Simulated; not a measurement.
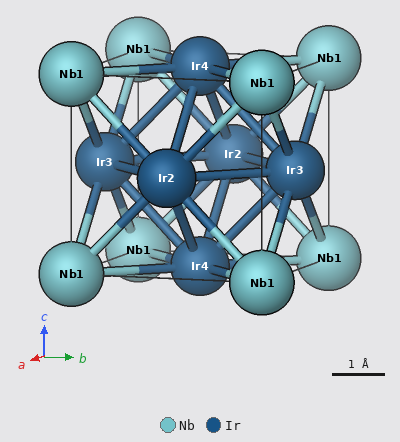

Figure 1. The structure (ball-and-stick view of the cell of the calculation, seen slightly off an axis; atoms are numbered from 1 in the order of the input).

## Single-point calculation of NbIr3

The run: single-point calculation of NbIr3 (4 atoms in the cell). Method and program: DFT PBE, spin-orbit coupling, plane waves, PAW.

The structure derives from an entry of the Crystallography Open Database. It belongs to a series of runs on one base structure; here: volume × 1.05, atoms carried along. Figures and captions count atoms from 1; the log counts them from 0 in places.

The program's output
```
band count auto-derived: 96 (N_el = 64.0; filled up to band 64; 78 without output.topological_invariants, output.pair_interaction, output.eigenstates.de_dk, output.active_space.bands or, under a hybrid functional, output.transmission)
Engine: dft, x86_64-unknown-linux-gnu
Pseudopotentials: kind: paw_fr
Pseudopotential: Nb, paw_fr, valence charge 13, recommended cutoff 420 eV (normal), Nb.paw#standard-fr
Pseudopotential: Ir, paw_fr, valence charge 17, recommended cutoff 420 eV (normal), Ir.paw#standard-fr
Functional definition: PBE
  parameter kappa = 0.804
  parameter beta = 0.06672455060314922
  exchange = pbe_x(kappa = kappa, mu = beta*pi^2/3)
  correlation = pbe_c(beta = beta)
non-collinear run that drives no moment, with spin-orbit: no starting moment large enough to seed its density (crystal.atoms[].spin), no starting occupations that ask for one, no magnetisation constraint and no magnetic field, so the semilocal B_xc is pinned to zero
Crystal: 4 atoms, lattice volume = 61.807 Å³
Basis set: ecut = 420 eV, 1213 PW (Γ), exchange–correlation on 54×54×54 points (8 copies of the dense FFT grid, shifted against one another)
Bands: 96, of which v1, the nominal top of the filled ones, is band 64 counted from 1 (63 counted from 0)
Symmetry: 48 space group operations + 48 with time reversal
Magnetic group: BNS 221.93 (UNI 1595), of the structure as read, at distance tolerance 4.0e-5 Å
k-points: 20 of 216
Projection manifold: j_resolved (fully-relativistic pseudo-atomic orbitals)
Non-local potential: Nb, projectors of the file, l = 0: 3, l = 1: 4, l = 2: 4, l = 3: 2
Non-local potential: Ir, projectors of the file, l = 0: 3, l = 1: 4, l = 2: 4, l = 3: 2
PAW form: soft (Blöchl's): semilocal exchange-correlation on the pseudo side does not see the compensation charge
PAW one-centre angular grid: Nb, 590 points (default); XC on 64 Gauss nodes
PAW one-centre angular grid: Ir, 590 points (default); XC on 64 Gauss nodes
Initial density: superposition of atomic densities (chi_scale 0.1, normalization cell, long waves kept (reshape's long-wave potential 0.00 eV rms))
Initial wavefunctions: pseudopotential atomic-orbital guess
Functional: x = pbe(κ = 0.804, μ = 0.2195149727645171), c = pbe(β = 0.06672455060314922)
SCF iter   1: F=—  HF=-40458.000035 eV  |F-HF|=—  |Δ(HF+E_count)|=         —  Δρ=6.81e-2  dr2=2.32e0  dr2_m=0.00e0 (ungated)  ethr=3.10e-3  |M|=0.00e0 ∫|m|=0.00e0 μB  |m|>n=0.0e0 m-floor=0.0e0 τ_xc=0.0e0  β_m=0.30  ⟨swp⟩=5.0  Hψ=3805  notcnv=0  defer=248
preconditioner: auto → Resta (q_TF=auto, 2.744 Å⁻¹)  ε∞=6.7  [insulator: Δε(μ)=0.064 eV  Ē_g=11.181 eV  σ=0.050 eV  W_gap=0.61  n_scr=18 (ndim 8)  ℏωp=26.7 eV  f_vac=0.000  D(μ)=1.44/eV (n_scr^D=6)  ε∞_Penn≈6.7]
spin=Noncollinear: Resta preconditioning applied to the charge; magnetization (m_x, m_y, m_z) channels mix plain (no charge-response kernel on spin).
SCF iter   2: F=—  HF=-40457.560604 eV  |F-HF|=—  |Δ(HF+E_count)|=   4.39e-1  Δρ=4.73e-2  dr2=1.08e0  dr2_m=0.00e0 (ungated)  ethr=3.10e-3  |M|=0.00e0 ∫|m|=0.00e0 μB  |m|>n=0.0e0 m-floor=0.0e0 τ_xc=0.0e0  β_m=0.61  ⟨swp⟩=2.0  Hψ=1199  notcnv=0  defer=476
SCF iter   3: F=—  HF=-40457.218104 eV  |F-HF|=—  |Δ(HF+E_count)|=   3.43e-1  Δρ=7.90e-3  dr2=4.10e-2  dr2_m=0.00e0 (ungated)  ethr=1.69e-3  |M|=0.00e0 ∫|m|=0.00e0 μB  |m|>n=0.0e0 m-floor=0.0e0 τ_xc=0.0e0  β_m=0.65  ⟨swp⟩=2.0  Hψ=1167  notcnv=0  defer=484
SCF iter   4: F=—  HF=-40457.215849 eV  |F-HF|=—  |Δ(HF+E_count)|=   2.26e-3  Δρ=4.12e-3  dr2=1.05e-2  dr2_m=0.00e0 (ungated)  ethr=6.40e-5  |M|=0.00e0 ∫|m|=0.00e0 μB  |m|>n=0.0e0 m-floor=0.0e0 τ_xc=0.0e0  β_m=0.69  ⟨swp⟩=1.8  Hψ=1140  notcnv=0  defer=492
SCF iter   5: F=—  HF=-40457.215046 eV  |F-HF|=—  |Δ(HF+E_count)|=   8.03e-4  Δρ=1.30e-3  dr2=9.05e-4  dr2_m=0.00e0 (ungated)  ethr=1.64e-5  |M|=0.00e0 ∫|m|=0.00e0 μB  |m|>n=0.0e0 m-floor=0.0e0 τ_xc=0.0e0  β_m=0.84  ⟨swp⟩=1.9  Hψ=835  notcnv=0  defer=492
SCF iter   6: F=—  HF=-40457.214977 eV  |F-HF|=—  |Δ(HF+E_count)|=   6.93e-5  Δρ=2.50e-4  dr2=3.61e-5  dr2_m=0.00e0 (ungated)  ethr=1.41e-6  |M|=0.00e0 ∫|m|=0.00e0 μB  |m|>n=0.0e0 m-floor=0.0e0 τ_xc=0.0e0  β_m=0.92  ⟨swp⟩=2.0  Hψ=888  notcnv=0  defer=492
SCF iter   7: F=—  HF=-40457.214970 eV  |F-HF|=—  |Δ(HF+E_count)|=   6.13e-6  Δρ=2.78e-5  dr2=4.69e-7  dr2_m=0.00e0 (ungated)  ethr=5.64e-8  |M|=0.00e0 ∫|m|=0.00e0 μB  |m|>n=0.0e0 m-floor=0.0e0 τ_xc=0.0e0  β_m=0.96  ⟨swp⟩=2.0  Hψ=1107  notcnv=0  defer=492
SCF iter   8: F=-40457.214970 eV  HF=-40457.214970 eV  |F-HF|=7.28e-11  |Δ(HF+E_count)|=   3.49e-9  Δρ=2.51e-6  dr2=2.92e-9  dr2_m=0.00e0 (ungated)  ethr=1.56e-10  |M|=0.00e0 ∫|m|=0.00e0 μB  |m|>n=0.0e0 m-floor=0.0e0 τ_xc=0.0e0  ⟨swp⟩=10.3  Hψ=4813  notcnv=0
Converged-ψ floor refinement (derivative, response, wavefunction or occupation consumer): ⟨swp⟩=5.5  Hψ=6891  notcnv=0
SCF 1 converged in 8 iterations: F = -40457.214970 eV  dr2 = 2.92e-9
  greatest PAW one-centre occupation: 1.000 electrons in one spin orbital (limit 2), on the Ir atom at site 3 (counted from 0), in its partial waves of l = 0
```

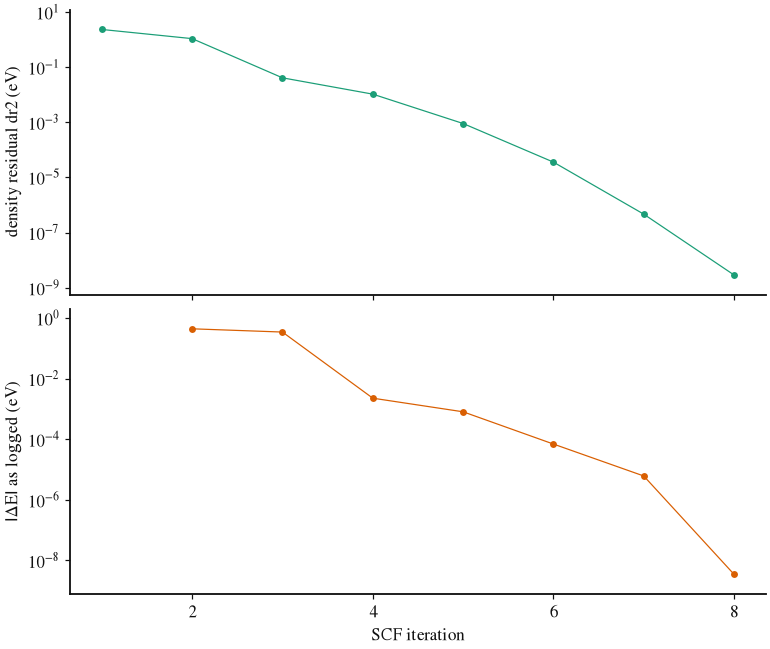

Figure 2. Convergence of the self-consistent field: density residual dr2 and size of the energy change against the SCF iteration. The residual falls at every step.

```
NSCF: frozen V_eff on 10 k-points
SCF converged after 8 iterations
Magnetization: |M| = 0.0000 μB,  M = (+0.0000, +0.0000, +0.0000) μB
Absolute magnetization: 0.0000 μB (∫|m|)
  site 0: m = (+0.0000, +0.0000, +0.0000) μB, |m| = 0.0000 μB  (R = 1.15 Å)
  site 1: m = (+0.0000, +0.0000, +0.0000) μB, |m| = 0.0000 μB  (R = 1.15 Å)
  site 2: m = (+0.0000, +0.0000, +0.0000) μB, |m| = 0.0000 μB  (R = 1.15 Å)
  site 3: m = (+0.0000, +0.0000, +0.0000) μB, |m| = 0.0000 μB  (R = 1.15 Å)
Free energy (F): -40457.214970 eV
Harris-Foulkes:  -40457.214970 eV  (|F-HF|=7.28e-11)
Internal energy: -40457.211848 eV  (E = F + TS)
E sigma→0 (E₀):  -40457.213409 eV
Entropy (-TS):   -0.003123 eV (-0.781 meV/atom)
Fermi energy:    22.814618 eV
--- Per-component energies (eV) ---
  E_band       = -411.826046
  E_kinetic    = 2255.471740
  E_local      = -4180.239833  (includes V_loc(G=0)·N_el)
  E_nonlocal   = 309.790001
  E_hartree    = 1554.144580
  E_xc         = -978.443971
  E_vxc        = -1112.201044  (∫ρ·V_xc dr)
  E_paw        = -30819.270755  (= ΣΔE_a)
  E_vpaw       = -792.935587  (= ΣTr[D̂ρ^β])
  E_aug_tail   = 0.000209  (compensation charges beyond the density's cutoff)
  E_ewald      = -8598.663820
  E_smearing   = -0.003123  (= −TS)
  E_closure    = -0.000000  (closes the sum)
  Σ components = -40457.214970   (vs F -40457.214970, Δ=0.00e0)
--- Forces (eV/Å), atoms counted from 1 ---
  atom   1  Nb     0.00000000    -0.00000000     0.00000000
  atom   2  Ir     0.00000000    -0.00000000    -0.00000000
  atom   3  Ir     0.00000000    -0.00000000     0.00000000
  atom   4  Ir     0.00000000     0.00000000    -0.00000000
  max |Σ_I F_I| component: 1.29e-28 eV/Å
--- Stress (GPa, compression-positive) ---
       -7.159205       0.000000       0.000000
        0.000000      -7.159205       0.000000
        0.000000       0.000000      -7.159205
  P = ⅓ Tr σ = -7.1592 GPa (-71.592 kbar)
--- Band table (eV; the first three rows and the last of 20) ---
  k-point 0: bands = ["-69.4087", "-69.4087", "-69.3647", "-69.3647", "-69.3647", "-69.3647", "-36.3277", "-36.3277", "-36.3277", "-36.3277", "-36.1970", "-36.1970", "-32.7460", "-32.7460", "-23.0043", "-23.0043", "-22.8816", "-22.8816", "-22.8816", "-22.8816", "-22.7225", "-22.7225", "-22.5341", "-22.5341", "-22.5341", "-22.5341", "-10.2382", "-10.2382", "-8.1221", "-8.1221", "-8.1221", "-8.1221", "13.2508", "13.2508", "16.0310", "16.0310", "16.0310", "16.0310", "16.2441", "16.2441", "16.5659", "16.5659", "16.7107", "16.7107", "16.7107", "16.7107", "19.6781", "19.6781", "19.6781", "19.6781", "20.3547", "20.3547", "22.3906", "22.3906", "22.3906", "22.3906", "23.6261", "23.6261", "23.9132", "23.9132", "24.2747", "24.2747", "24.2747", "24.2747", "24.6749", "24.6749", "24.6749", "24.6749", "25.4060", "25.4060", "25.6838", "25.6838", "25.6838", "25.6838", "26.6475", "26.6475", "26.6475", "26.6475", "26.7159", "26.7159", "32.9569", "32.9569", "32.9569", "32.9569", "32.9753", "32.9753", "32.9753", "32.9753", "34.0649", "34.0649", "34.7832", "34.7832", "35.4970", "35.4970", "35.4970", "35.4970"]
  k-point 1: bands = ["-69.4061", "-69.4061", "-69.3673", "-69.3673", "-69.3647", "-69.3647", "-36.3278", "-36.3278", "-36.3202", "-36.3202", "-36.2051", "-36.2051", "-32.7455", "-32.7455", "-22.9840", "-22.9840", "-22.8741", "-22.8741", "-22.8676", "-22.8676", "-22.7273", "-22.7273", "-22.5634", "-22.5634", "-22.5450", "-22.5450", "-10.2446", "-10.2446", "-8.1371", "-8.1371", "-8.1255", "-8.1255", "13.6320", "13.6320", "16.2300", "16.2300", "16.3315", "16.3315", "16.4860", "16.4860", "16.7744", "16.7744", "16.9228", "16.9228", "16.9704", "16.9704", "19.5203", "19.5203", "19.8406", "19.8406", "20.4402", "20.4402", "22.0728", "22.0728", "22.3221", "22.3221", "22.4538", "22.4538", "22.5916", "22.5916", "23.2689", "23.2689", "23.4880", "23.4880", "24.2490", "24.2490", "24.8948", "24.8948", "25.0087", "25.0087", "25.4033", "25.4033", "25.4048", "25.4048", "26.6333", "26.6333", "27.6391", "27.6391", "27.8828", "27.8828", "31.3392", "31.3392", "33.3616", "33.3616", "33.6306", "33.6306", "33.7156", "33.7156", "35.2778", "35.2778", "35.2802", "35.2802", "35.3636", "35.3636", "36.1578", "36.1578"]
  k-point 2: bands = ["-69.3994", "-69.3994", "-69.3740", "-69.3740", "-69.3647", "-69.3647", "-36.3278", "-36.3278", "-36.3006", "-36.3006", "-36.2259", "-36.2259", "-32.7446", "-32.7446", "-22.9467", "-22.9467", "-22.8358", "-22.8358", "-22.8311", "-22.8311", "-22.7439", "-22.7439", "-22.6417", "-22.6417", "-22.5682", "-22.5682", "-10.2577", "-10.2577", "-8.1667", "-8.1667", "-8.1323", "-8.1323", "14.6686", "14.6686", "16.5565", "16.5565", "17.0823", "17.0823", "17.0928", "17.0928", "17.2853", "17.2853", "17.6271", "17.6271", "17.7271", "17.7271", "18.9624", "18.9624", "20.0792", "20.0792", "20.3505", "20.3505", "20.5894", "20.5894", "21.1210", "21.1210", "21.3989", "21.3989", "21.4995", "21.4995", "22.0839", "22.0839", "22.7192", "22.7192", "23.7114", "23.7114", "23.9213", "23.9213", "24.1594", "24.1594", "24.4977", "24.4977", "24.8402", "24.8402", "26.5963", "26.5963", "29.6534", "29.6534", "30.0264", "30.0264", "30.5084", "30.5084", "33.3248", "33.3248", "33.3820", "33.3820", "33.4218", "33.4218", "35.7158", "35.7158", "36.2459", "36.2459", "37.0227", "37.0227", "38.2911", "38.2911"]
  k-point 19: bands = ["-69.3793", "-69.3793", "-69.3792", "-69.3792", "-69.3792", "-69.3792", "-36.2866", "-36.2866", "-36.2866", "-36.2866", "-36.2859", "-36.2859", "-32.7419", "-32.7419", "-22.9933", "-22.9933", "-22.9685", "-22.9685", "-22.7685", "-22.7685", "-22.7685", "-22.7685", "-22.5474", "-22.5474", "-22.5474", "-22.5474", "-10.2459", "-10.2459", "-8.1540", "-8.1540", "-8.1540", "-8.1540", "15.7298", "15.7298", "15.8367", "15.8367", "15.8367", "15.8367", "16.6073", "16.6073", "18.9653", "18.9653", "18.9653", "18.9653", "19.7561", "19.7561", "19.7561", "19.7561", "19.7586", "19.7586", "20.1788", "20.1788", "20.5278", "20.5278", "20.5278", "20.5278", "22.1862", "22.1862", "22.6937", "22.6937", "22.6937", "22.6937", "23.3596", "23.3596", "23.4824", "23.4824", "23.8891", "23.8891", "23.8891", "23.8891", "24.7633", "24.7633", "25.5884", "25.5884", "25.5884", "25.5884", "25.8028", "25.8028", "25.8028", "25.8028", "30.4549", "30.4549", "30.4549", "30.4549", "30.5120", "30.5120", "33.4016", "33.4016", "35.6379", "35.6379", "35.6379", "35.6379", "35.6891", "35.6891", "35.9089", "35.9089"]
--- Löwdin populations: 4 sites ---
  site symbol       q [e]
     0     Nb     13.1224
     1     Ir     16.7252
     2     Ir     16.7252
     3     Ir     16.7252
  spilling = 0.010970 (of n_electrons = 64.000000)
--- Topological invariants of the lowest 64 bands, as many as the electrons (of this functional, at the state reached) ---
  Z2 = 1;(000), z4 = 1
  bands 64 and 65 are separated throughout the zone, as estimated from the states at the SCF's k-points
  smallest direct gap kept (no minimum is searched for): 0.1080 eV, known to 2.4e-4 eV, at k = (0.0000, 0.0000, -0.5000) in reciprocal vectors
  plane       ν
  k1 = 0      1
  k1 = 1/2    0
  k2 = 0      1
  k2 = 1/2    0
  k3 = 0      1
  k3 = 1/2    0
```

File populations.tsv
```
# site	symbol	l	j	q
# orbitals = lowdin
# n_electrons = 64.000000
# spilling = 0.010970
0	Nb	0_4S	0.5	1.950191
0	Nb	0_5S	0.5	0.933143
0	Nb	1_4P	0.5	1.997852
0	Nb	1_4P	1.5	3.994133
0	Nb	2_4D	1.5	1.757970
0	Nb	2_4D	2.5	2.489078
1	Ir	0_5S	0.5	1.982419
1	Ir	0_6S	0.5	0.907437
1	Ir	1_5P	0.5	1.998626
1	Ir	1_5P	1.5	3.994724
1	Ir	2_5D	1.5	3.339917
1	Ir	2_5D	2.5	4.502063
2	Ir	0_5S	0.5	1.982419
2	Ir	0_6S	0.5	0.907437
2	Ir	1_5P	0.5	1.998626
2	Ir	1_5P	1.5	3.994724
2	Ir	2_5D	1.5	3.339917
2	Ir	2_5D	2.5	4.502063
3	Ir	0_5S	0.5	1.982419
3	Ir	0_6S	0.5	0.907437
3	Ir	1_5P	0.5	1.998626
3	Ir	1_5P	1.5	3.994724
3	Ir	2_5D	1.5	3.339917
3	Ir	2_5D	2.5	4.502063
```

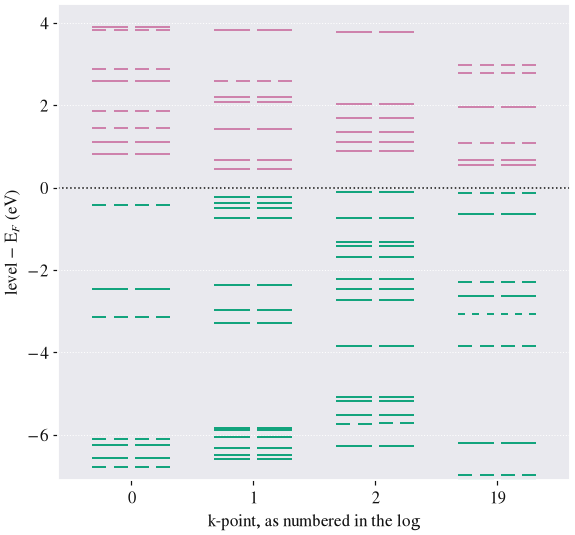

Figure 3. Kohn–Sham levels near the Fermi level (dotted) at the few k-points that the log prints; levels within 0.02 eV of each other stand side by side. The system is metallic on the full mesh.

This output came from the following input.

Input
```yaml
crystal:
  lattice:
    - [3.9537825221, 0.0, 0.0]
    - [0.0, 3.9537825221, 0.0]
    - [0.0, 0.0, 3.9537825221]
  atoms:
    - { symbol: Nb, position: [0.0, 0.0, 0.0] }
    - { symbol: Ir, position: [0.0, 0.5, 0.5] }
    - { symbol: Ir, position: [0.5, 0.0, 0.5] }
    - { symbol: Ir, position: [0.5, 0.5, 0.0] }
basis:
  ecutwfc: 420
  ecutrho_ratio: 4
kpoints:
  mp_grid: { grid: [6, 6, 6] }
hamiltonian:
  xc: pbe
scf:
  occupations: { method: gaussian, width: 0.05 }
output:
  forces: true
  stress: true
  eigenvalues: true
  populations: true
  topological_invariants: true
magnetization:
  noncollinear: true
  spin_orbit: true
```

Launched with:
```bash
dft run input.yaml --threads 8 --pin off --max-ram 15360MiB --backend cpu --events-out ev --progress --plain --runs-dir out
```

Summary

- outcome: converged
- space group (tolerance 0.01 Å): Pm-3m (221)
- electrons treated: 64
- free energy: −40457.2150 eV
- Fermi energy: 22.815 eV
- gap on the k-point mesh: none (metallic)
- net moment of the cell: 0.00 μB
- integrated absolute moment: 0.00 μB
- pressure: −7.16 GPa
- largest force (length of the vector): under 0.001 eV/Å
- hardware: 8 threads of Intel Xeon @ 2.70GHz, 189 GiB of memory available, shared host
- wall time: 34 s (CPU time 3.6 min)
- peak memory: 1.5 GiB

The cell is under a tension of 7.2 GPa at this level, so it is not at its equilibrium volume.
